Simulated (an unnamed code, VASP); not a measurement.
**Cross-check of InP between VASP and the unnamed code**

Aim: how closely do two programs agree when they are given the same cell, functional and k mesh?

Method: plane waves, with VASP 6.6.1 beside it; zone-centre phonons at r2SCAN, in the unnamed code.

## Step 1: Starting point

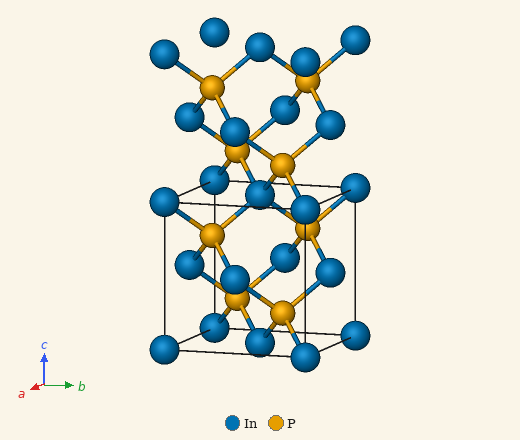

The cell as given, slightly off an axis (indium blue, phosphorus orange). 1×1×2 cells are drawn. This picture shows the conventional cell, with its axes. Bonds to atoms that aren't drawn are left out. Some periodic images of atoms are drawn too.

Coordinates:

```xyz
2
Lattice="0.0000 2.9526 2.9526 2.9526 0.0000 2.9526 2.9526 2.9526 0.0000" Properties=species:S:1:pos:R:3 pbc="T T T"
In    0.0000    0.0000    0.0000
P     4.4289    4.4289    4.4289
```

## Step 2: VASP: zone-centre phonons, r2SCAN

Second derivatives magnify differences that forces hide, and they need a tight electronic threshold.

Lines of VASP's logs that name or quote its potential files are left out.

Contents of INCAR:

```
SYSTEM = InP
PREC = Accurate
ENCUT = 450
EDIFF = 1E-08
NELM = 100
ISMEAR = 0
SIGMA = 0.03
LREAL = .FALSE.
ALGO = Normal
METAGGA = R2SCAN
LASPH = .TRUE.
NBANDS = 15
LORBIT = 11
LWAVE = .FALSE.
LCHARG = .FALSE.
KPAR = 2
IBRION = 6
NFREE = 2
POTIM = 0.015
NSW = 1
ISIF = 2
```

Contents of POSCAR:

```
InP
1.0
    0.0000000000      2.9526128225      2.9526128225
    2.9526128225      0.0000000000      2.9526128225
    2.9526128225      2.9526128225      0.0000000000
In P
1 1
Direct
    0.0000000000      0.0000000000      0.0000000000
    0.7500000000      0.7500000000      0.7500000000
```

Contents of KPOINTS:

```
Automatic mesh
0
Gamma
6 6 6
0 0 0
```

Potentials, in the order of the species: In_d and P (PBE family, release 64).

The run is started by

```console
mpirun -np 2 vasp_std
```

Numbers of over 12 decimals in the logs are rounded to 6 here.

Output:

```text
[banner, memory and clock lines left out]
running    2 mpi-ranks, on    1 nodes
 distrk:  each k-point on    1 cores,    2 groups
 distr:  one band on    1 cores,    1 groups

 POSCAR found type information on POSCAR InP
 POSCAR found :  2 types and       2 ions
|                                                                             |
|               ----> ADVICE to this user running VASP <----                  |
|                                                                             |
|     You enforced a specific xc type in the INCAR file but a different       |
|     [... a line on the potential file left out ...]
|     I HOPE YOU KNOW WHAT YOU ARE DOING!                                     |
|                                                                             |

 LDA part: xc-table for (None), standard interpolation
 POSCAR, INCAR and KPOINTS ok, starting setup
 FFT: planning ... GRIDC
 FFT: planning ... GRID_SOFT
 FFT: planning ... GRID
 WAVECAR not read
 entering main loop
       N       E                     dE             d eps       ncg     rms          rms(c)
DAV:   1     0.841000996065E+02    0.84100E+02   -0.79539E+03   480   0.121E+03
DAV:   2    -0.278163153221E+02   -0.11192E+03   -0.10662E+03   529   0.301E+02
DAV:   3    -0.356660119435E+02   -0.78497E+01   -0.77990E+01   613   0.809E+01
DAV:   4    -0.358838281248E+02   -0.21782E+00   -0.21773E+00   624   0.147E+01
DAV:   5    -0.358951040147E+02   -0.11276E-01   -0.11276E-01   730   0.283E+00    0.727E+00
DAV:   6    -0.322926217971E+02    0.36025E+01   -0.16913E+00   599   0.299E+01    0.386E+00
DAV:   7    -0.322768921735E+02    0.15730E-01   -0.27307E-01   571   0.415E+00    0.242E+00
DAV:   8    -0.322862720172E+02   -0.93798E-02   -0.17772E-02   620   0.127E+00    0.107E+00
DAV:   9    -0.322877765657E+02   -0.15045E-02   -0.23829E-03   602   0.407E-01    0.115E-01
DAV:  10    -0.322877877173E+02   -0.11152E-04   -0.37525E-04   634   0.216E-01    0.152E-01
DAV:  11    -0.322878184836E+02   -0.30766E-04   -0.36328E-05   682   0.506E-02    0.100E-01
DAV:  12    -0.322878154816E+02    0.30021E-05   -0.45084E-05   571   0.103E-01    0.707E-02
DAV:  13    -0.322878154927E+02   -0.11122E-07   -0.22592E-06   641   0.113E-02    0.383E-02
DAV:  14    -0.322878155606E+02   -0.67934E-07   -0.15937E-07   698   0.641E-03    0.182E-02
DAV:  15    -0.322878157736E+02   -0.21296E-06   -0.38293E-07   613   0.128E-02    0.139E-02
DAV:  16    -0.322878157535E+02    0.20106E-07   -0.27065E-08   570   0.209E-03    0.754E-03
DAV:  17    -0.322878157838E+02   -0.30299E-07   -0.11383E-08   387   0.135E-03    0.958E-04
DAV:  18    -0.322878157755E+02    0.83060E-08   -0.23208E-09   289   0.563E-04
   1 F= -.32287816E+02 E0= -.32287816E+02  d E =-.538028E-16
[...]
2 F= -.32286940E+02 E0= -.32286940E+02  d E =-.183712E-12
[...]
3 F= -.32286941E+02 E0= -.32286941E+02  d E =-.185179E-12
[...]
4 F= -.32286934E+02 E0= -.32286934E+02  d E =-.183862E-12
 Finite differences progress:
  Degree of freedom:   2/  2
  Displacement:        1/  2
  Total:               3/  4
 bond charge predicted
       N       E                     dE             d eps       ncg     rms          rms(c)
DAV:   1    -0.322841669968E+02    0.27671E-02   -0.29451E-01  1380   0.240E+00    0.295E-01
DAV:   2    -0.322868905277E+02   -0.27235E-02   -0.23595E-02  1871   0.103E+00    0.827E-02
DAV:   3    -0.322868977930E+02   -0.72652E-05   -0.43178E-04  1591   0.182E-01    0.404E-02
DAV:   4    -0.322869274096E+02   -0.29617E-04   -0.12117E-04  1840   0.102E-01    0.182E-02
DAV:   5    -0.322869330708E+02   -0.56613E-05   -0.23564E-05  1632   0.341E-02    0.101E-02
DAV:   6    -0.322869331053E+02   -0.34452E-07   -0.15500E-06  2102   0.105E-02    0.733E-03
DAV:   7    -0.322869332040E+02   -0.98776E-07   -0.55941E-07  1681   0.600E-03    0.480E-03
DAV:   8    -0.322869331939E+02    0.10142E-07   -0.11534E-07  1915   0.211E-03    0.120E-03
DAV:   9    -0.322869331956E+02   -0.17112E-08   -0.20147E-08  1394   0.860E-04
   5 F= -.32286933E+02 E0= -.32286933E+02  d E =-.184092E-12
 Finite differences progress:
  Degree of freedom:   2/  2
  Displacement:        2/  2
  Total:               4/  4
```

Hardware: 2 MPI ranks of AMD EPYC 7R43 (Zen 3), shared host.

Parts of OUTCAR (step 2):

```text
ion  position               nearest neighbor table
   1  0.000  0.000  0.000-   2 2.56   2 2.56   2 2.56   2 2.56
   2  0.750  0.750  0.750-   1 2.56   1 2.56   1 2.56   1 2.56

  LATTYP: Found a face centered cubic cell.
 ALAT       =     5.9052256450

 Subroutine GETGRP returns: Found 24 space group operations
 (whereof 24 operations were pure point group operations)

The static configuration has the point symmetry T_d .

 Found     16 irreducible k-points:

   k-points           NKPTS =     16   k-points in BZ     NKDIM =     16   number of bands    NBANDS=     15

   dimension x,y,z NGX =    30 NGY =   30 NGZ =   30
   dimension x,y,z NGXF=    60 NGYF=   60 NGZF=   60

   ENCUT  =  450.0 eV  33.07 Ry    5.75 a.u.   7.22  7.22  7.22*2*pi/ulx,y,z

   NELECT =      18.0000    total number of electrons

 k-points in reciprocal lattice and weights: Automatic mesh
   0.00000000  0.00000000  0.00000000       0.005
   0.16666667  0.00000000  0.00000000       0.037
   0.33333333  0.00000000  0.00000000       0.037
   0.50000000  0.00000000  0.00000000       0.019
   0.16666667  0.16666667  0.00000000       0.028
   0.33333333  0.16666667  0.00000000       0.111
   0.50000000  0.16666667  0.00000000       0.111
  -0.33333333  0.16666667  0.00000000       0.111
  -0.16666667  0.16666667  0.00000000       0.056
[...]
-0.33333333  0.33333333  0.16666667       0.111
  -0.33333333  0.50000000  0.16666667       0.056

 average (electrostatic) potential at core
       1-101.4511       2 -85.9554

 E-fermi :   4.9334

 k-point     1 :       0.0000    0.0000    0.0000
  band No.  band energies     occupation
    ...
      5      -9.6818      2.00000
      6      -7.0718      2.00000
      7       4.7424      2.00000
      8       4.7719      2.00000
      9       4.7997      2.00000
     10       5.8073      0.00000
     11       9.1920      0.00000
     12       9.2084      0.00000
     13       9.2265      0.00000
     14      13.7730      0.00000
    ...

 k-point     2 :       0.1667    0.0000    0.0000
  band No.  band energies     occupation
    ...
      5      -9.6812      2.00000
      6      -6.7537      2.00000
      7       2.6354      2.00000
      8       4.4416      2.00000
      9       4.4841      2.00000
     10       6.8689      0.00000
     11       9.5978      0.00000
     12       9.6393      0.00000
     13       9.6731      0.00000
     14      13.8215      0.00000
    ...

 k-point     3 :       0.3333    0.0000    0.0000
  band No.  band energies     occupation
    ...
      5      -9.6752      2.00000
      6      -5.9415      2.00000
      7       0.2083      2.00000
      8       3.9675      2.00000
      9       4.0164      2.00000
     10       6.7208      0.00000
     11       9.9481      0.00000
     12      10.0183      0.00000
     13      11.4325      0.00000
     14      14.1106      0.00000
    ...

  Total       -0.0043476     -0.0019644     -0.0019644      0.0000000     -0.1131837      0.0000000
  in kB       -0.1353031     -0.0611342     -0.0611342      0.0000000     -3.5224504      0.0000000
  external PRESSURE =      -0.0858572 kB  Pullay stress =       0.0000000 kB

  energy-cutoff  :      450.00
  volume of cell :       51.48
      direct lattice vectors                 reciprocal lattice vectors
     0.000000000  2.952612822  2.952612822    -0.169341539  0.169341539  0.169341539
     2.952612822  0.000000000  2.952612822     0.169341539 -0.169341539  0.169341539
     2.952612822  2.952612822  0.000000000     0.169341539  0.169341539 -0.169341539

 POSITION                                       TOTAL-FORCE (eV/Angst)
 -----------------------------------------------------------------------------------
      0.00000      0.00000      0.00000        -0.117498      0.000000      0.000000
      4.41392      4.42892      4.42892         0.117498      0.000000      0.000000
 -----------------------------------------------------------------------------------
    total drift:                                0.000239     -0.000000     -0.000000

  FREE ENERGIE OF THE ION-ELECTRON SYSTEM (eV)
  ---------------------------------------------------
  free  energy   TOTEN  =       -32.2869331956 eV

  energy  without entropy=      -32.2869331956  energy(sigma->0) =      -32.28693320

 Eigenvectors and eigenvalues of the dynamical matrix
 ----------------------------------------------------

   1 f  =    8.854741 THz    55.635978 2PiTHz  295.362364 cm-1    36.620249 meV
             X         Y         Z           dx          dy          dz
      0.000000  0.000000  0.000000    -0.460326    0.000000    0.000000
      4.428919  4.428919  4.428919     0.887750    0.000000    0.000000

   2 f  =    8.854741 THz    55.635978 2PiTHz  295.362364 cm-1    36.620249 meV
             X         Y         Z           dx          dy          dz
      0.000000  0.000000  0.000000     0.000000    0.460326    0.000000
      4.428919  4.428919  4.428919     0.000000   -0.887750    0.000000

   3 f  =    8.854741 THz    55.635978 2PiTHz  295.362364 cm-1    36.620249 meV
             X         Y         Z           dx          dy          dz
      0.000000  0.000000  0.000000     0.000000    0.000000   -0.460326
      4.428919  4.428919  4.428919     0.000000    0.000000    0.887750

   4 f/i=    0.005956 THz     0.037421 2PiTHz    0.198663 cm-1     0.024631 meV
             X         Y         Z           dx          dy          dz
      0.000000  0.000000  0.000000     0.000000   -0.887750    0.000000
      4.428919  4.428919  4.428919     0.000000   -0.460326    0.000000

   5 f/i=    0.005956 THz     0.037421 2PiTHz    0.198663 cm-1     0.024631 meV
             X         Y         Z           dx          dy          dz
      0.000000  0.000000  0.000000     0.000000    0.000000    0.887750
      4.428919  4.428919  4.428919     0.000000    0.000000    0.460326

   6 f/i=    0.005956 THz     0.037421 2PiTHz    0.198663 cm-1     0.024631 meV
             X         Y         Z           dx          dy          dz
      0.000000  0.000000  0.000000    -0.887750    0.000000    0.000000
      4.428919  4.428919  4.428919    -0.460326    0.000000    0.000000

 ELASTIC MODULI CONTR FROM IONIC RELAXATION (kBar)
 Direction    XX          YY          ZZ          XY          YZ          ZX
 --------------------------------------------------------------------------------
 XX          -0.0000     -0.0000     -0.0000     -0.0000      0.0000     -0.0000
 YY          -0.0000     -0.0000     -0.0000     -0.0000     -0.0000     -0.0000
 ZZ          -0.0000     -0.0000     -0.0000      0.0000     -0.0000     -0.0000
 XY          -0.0000     -0.0000      0.0000   -226.9563      0.0000      0.0000
 YZ           0.0000     -0.0000     -0.0000      0.0000   -226.9563     -0.0000
 ZX          -0.0000     -0.0000     -0.0000      0.0000     -0.0000   -226.9563
 --------------------------------------------------------------------------------

 total charge
# of ion       s       p       d       tot
------------------------------------------
    1        0.814   0.782   9.901  11.497
    2        1.017   1.507   0.000   2.523
--------------------------------------------------
tot          1.830   2.289   9.901  14.020

[... 3 further parts left out ...]
```

## Step 3: unnamed code: zone-centre phonons, r2SCAN

The unnamed code runs on its default PAW (the set named soft_2) files.

The same cell, functional, mesh and smearing now go to the unnamed code, which takes its cutoff from its data sets.

Contents of input.yaml:

```yaml
crystal:
  lattice:
    - [0.0, 2.9526128225, 2.9526128225]
    - [2.9526128225, 0.0, 2.9526128225]
    - [2.9526128225, 2.9526128225, 0.0]
  atoms:
    - { symbol: In, position: [0.0, 0.0, 0.0] }
    - { symbol: P, position: [0.75, 0.75, 0.75] }
hamiltonian:
  xc: r2scan
  pseudopotentials: { kind: paw }
kpoints:
  mp_grid: { grid: [6, 6, 6] }
scf:
  occupations: { method: gaussian, width: 0.03 }
phonons:
  method: dfpt
  qpoints: [[0, 0, 0]]
```

The run is started by

```console
dft run input.yaml --threads 4 --pin off --max-ram 9216MiB --backend cpu --events-out ev --progress --plain --runs-dir out
```

Output:

```text
Engine: dft, x86_64-unknown-linux-gnu
Pseudopotentials: kind: paw
Pseudopotential: In, paw, valence charge 13, recommended cutoff 500 eV (meta_gga), In.paw
Pseudopotential: P, paw, valence charge 5, recommended cutoff 500 eV (meta_gga), P.paw
Functional definition: r2SCAN
  parameter k0 = 0.174
  parameter k1 = 0.065
  parameter a1 = 4.9479
  exchange = r2scan_x(k0 = k0, k1 = k1, a1 = a1)
  correlation = r2scan_c
Crystal: 2 atoms, lattice volume = 51.481 Å³
Basis set: ecut = 500 eV, 1291 PW (Γ), exchange–correlation on 160×160×160 points (125 copies of the dense FFT grid, shifted against one another)
Bands: 13, of which v1, the nominal top of the filled ones, is band 9 counted from 1 (8 counted from 0)
Symmetry: 24 space group operations
k-points: 46 of 216 (irreducible under 4 space group operations, time reversal used)
Non-local potential: In, projectors of the file, l = 0: 2, l = 1: 2, l = 2: 2, l = 3: 2
Non-local potential: P, projectors of the file, l = 0: 2, l = 1: 2, l = 2: 2
PAW form: soft (Blöchl's): semilocal exchange-correlation on the pseudo side does not see the compensation charge
PAW frozen core: In, regenerated for the run's functional (the file was generated under x = pbe(κ = 0.804, μ = 0.219515), c = pbe(β = 0.066725))
PAW frozen core: P, regenerated for the run's functional (the file was generated under x = pbe(κ = 0.804, μ = 0.219515), c = pbe(β = 0.066725))
PAW one-centre angular grid: In, 590 points (default); XC on 289 of its mesh's 2783 points in the sphere
PAW one-centre angular grid: P, 302 points (default); XC on 160 Gauss nodes
Initial density: superposition of atomic densities (neutral atoms: chi_scale 0, normalization atom), corrected by the library's trained network
Initial wavefunctions: pseudopotential atomic-orbital guess
Functional: x = r2scan, c = r2scan; τ floored in thin density (d = 2e-4 eV/Å³)
SCF iter   1: F=—  HF=-6371.721810 eV  |F-HF|=—  |Δ(HF+E_count)|=         —  Δρ=6.93e-3  dr2=1.81e-2  dr2_τ=1.04e-2  ethr=1.77e-3  ⟨swp⟩=6.1  Hψ=4092  notcnv=0
preconditioner: auto → none  [insulator: Δε(μ)=0.974 eV  Ē_g=15.471 eV  σ=0.030 eV  W_gap=1.00  n_scr=14 (ndim 8)  ℏωp=22.0 eV  f_vac=0.023  D(μ)=0.00/eV (n_scr^D=0)  ε∞_Penn≈3.0]
SCF iter   2: F=—  HF=-6371.729012 eV  |F-HF|=—  |Δ(HF+E_count)|=   7.20e-3  Δρ=1.84e-3  dr2=2.03e-3  dr2_τ=1.15e-4  ethr=1.00e-4  ⟨swp⟩=3.0  Hψ=1734  notcnv=0
SCF iter   3: F=—  HF=-6371.729000 eV  |F-HF|=—  |Δ(HF+E_count)|=   1.16e-5  Δρ=1.10e-3  dr2=3.68e-4  dr2_τ=1.08e-5  ethr=1.13e-5  ⟨swp⟩=3.0  Hψ=1033  notcnv=0
SCF iter   4: F=—  HF=-6371.729094 eV  |F-HF|=—  |Δ(HF+E_count)|=   9.38e-5  Δρ=4.84e-4  dr2=7.16e-5  dr2_τ=1.22e-6  ethr=2.05e-6  ⟨swp⟩=1.5  Hψ=658  notcnv=0
SCF iter   5: F=—  HF=-6371.729103 eV  |F-HF|=—  |Δ(HF+E_count)|=   9.37e-6  Δρ=9.78e-5  dr2=2.79e-6  dr2_τ=5.48e-8  ethr=3.98e-7  ⟨swp⟩=2.4  Hψ=986  notcnv=0
SCF iter   6: F=—  HF=-6371.729104 eV  |F-HF|=—  |Δ(HF+E_count)|=   4.38e-7  Δρ=1.46e-5  dr2=6.76e-8  dr2_τ=1.51e-9  ethr=1.55e-8  ⟨swp⟩=2.6  Hψ=1030  notcnv=0
SCF iter   7: F=—  HF=-6371.729106 eV  |F-HF|=—  |Δ(HF+E_count)|=   2.52e-6  Δρ=1.59e-6  dr2=1.36e-9  dr2_τ=1.29e-10  ethr=3.75e-10  ⟨swp⟩=2.0  Hψ=1012  notcnv=0
SCF iter   8: F=—  HF=-6371.729106 eV  |F-HF|=—  |Δ(HF+E_count)|=  2.80e-10  Δρ=1.84e-7  dr2=2.08e-11  dr2_τ=4.45e-13  ethr=7.57e-12  ⟨swp⟩=3.0  Hψ=1266  notcnv=0
SCF iter   9: F=-6371.729106 eV  HF=-6371.729106 eV  |F-HF|=5.46e-12  |Δ(HF+E_count)|=  5.46e-12  Δρ=2.21e-8  dr2=2.47e-13  dr2_τ=9.71e-15  ethr=1.00e-12  ⟨swp⟩=7.2  Hψ=3121  notcnv=0
SCF 1 converged in 9 iterations: F = -6371.729106 eV  dr2 = 2.47e-13
  greatest PAW one-centre occupation: 0.981 electrons in one spin orbital (limit 2), on the In atom at site 0 (counted from 0), in its partial waves of l = 2
DFPT response loops at Γ: preconditioner auto → none (the input reference at scf.mixing.eps_inf says where Resta's filter doesn't serve); β = 0.50; Broyden in place of MSR1
SCF converged after 9 iterations
Free energy (F): -6371.729106 eV
Harris-Foulkes:  -6371.729106 eV  (|F-HF|=5.46e-12)
Internal energy: -6371.729106 eV  (E = F + TS)
E sigma→0 (E₀):  -6371.729106 eV
Fermi energy:    7.055042 eV
--- Per-component energies (eV) ---
  E_band       = -65.813497
  E_kinetic    = 312.736765
  E_local      = -1413.323365  (includes V_loc(G=0)·N_el)
  E_nonlocal   = 401.520971
  E_hartree    = 558.212948
  E_xc         = -258.770199
  E_vxc        = -170.914008  (∫ρ·V_xc dr)
  E_paw        = -4761.414827  (= ΣΔE_a)
  E_vpaw       = -322.468438  (= ΣTr[D̂ρ^β])
  E_aug_tail   = 0.000008  (compensation charges beyond the density's cutoff)
  E_vtau       = 10.208664  (kinetic-family band-sum trace: ∫τ·v_τ [+ j·A + Jᵃ·Aᵃ] dr)
  E_ewald      = -1211.566111
  E_core_change = 0.874704  (= ΣΔE_core)
  E_smearing   = -0.000000  (= −TS)
  E_closure    = -0.000000  (closes the sum)
  Σ components = -6371.729106   (vs F -6371.729106, Δ=0.00e0)
--- Band table (eV; the first three rows and the last of 46) ---
  k-point 0: bands = [... 5 lower, -5.3035, 6.5386, 6.5386, 6.5386, 7.5705, 10.9617, 10.9617, 10.9617]
  k-point 1: bands = [... 5 lower, -4.9858, 4.3841, 6.2362, 6.2362, 8.6376, 11.3672, 11.4057, 11.4057]
  k-point 2: bands = [... 5 lower, -4.1727, 1.9532, 5.7612, 5.7612, 8.4962, 11.7440, 11.7440, 13.1973]
  k-point 45: bands = [... 5 lower, -3.0716, 1.0023, 3.4421, 4.4621, 10.4842, 11.1345, 12.6116, 14.3642]
--- Phonons (Γ-DFPT): 2 representative perturbations + reference, on 46 of 216 k-points (Σ response iterations 12) ---
  k mesh reduced under 4 symmetry operations, with k and −k counted as one. Each operation leaves every solved perturbation unchanged. A smaller set is not considered because the functional reads the kinetic-energy density
  ASR residual: 7.358e-5 → 0.000e0 eV/Å²; symmetrization residual: 1.772e-5 eV/Å²
  ASR residual per site (eV/Å²): 3.28e-5 7.36e-5
  Γ frequencies (cm⁻¹): 0.00 0.00 0.00 296.47 296.47 296.47
  non-analytic LO–TO correction: not included (Born effective charges unavailable; polar crystals: no LO–TO splitting at Γ)
--- Phonons (arbitrary-q DFPT): 1 explicit q-point ---
  q = [0, 0, 0] (of the zone-centre solve; hermiticity 4.50e-6, symmetrization 7.60e-14): -0.00 0.00 0.00 296.47 296.47 296.47
  sum rule: each row above includes the acoustic sum rule's correction from the zone centre's row sums; it moved no ω² by more than (0.80 cm⁻¹)²
```

The job ended after 8.1 s (4 threads of Intel Xeon Platinum 8488C (Sapphire Rapids), shared host; peak memory 1.3 GiB; 27 s of CPU time).

## Step 4: Differences

Known differences besides the PAW data sets themselves: VASP keeps PBE cores, the unnamed code makes them for the functional; the cutoff is 500 eV in the unnamed code and 450 eV in VASP; VASP uses finite displacements, the unnamed code perturbation theory. Total energies have different zeros and are not compared.

Compared:

| quantity | unnamed code | VASP | difference |
| --- | --- | --- | --- |
| mode 4 to 6 (cm⁻¹) | 296.5 | 295.4 | +0.38 % |

## Step 5: What came out

```json
{
 "difference in mode 4 to 6 (zone-centre phonons, r2SCAN)": "0.38 %"
}
```

The difference in mode 4 to 6 is 0.38 % (zone-centre phonons, r2SCAN), within the 3 % picked in this series as the mark of a large difference. How closely two codes agree says nothing of how well the functional describes the real material.

[Lines on the potential files, build, host, timing and source positions are cut from VASP's logs without a mark.]

[Logs are printed without paths, hosts, clocks, repeated set-up lines and the standing remarks that a program may print on its own settings, such as how far it seeks lower states.]

[Hosts, paths, dates, database ids (printed as entryN), source tags and the programs' standing remarks are cut or masked in the printed files.]
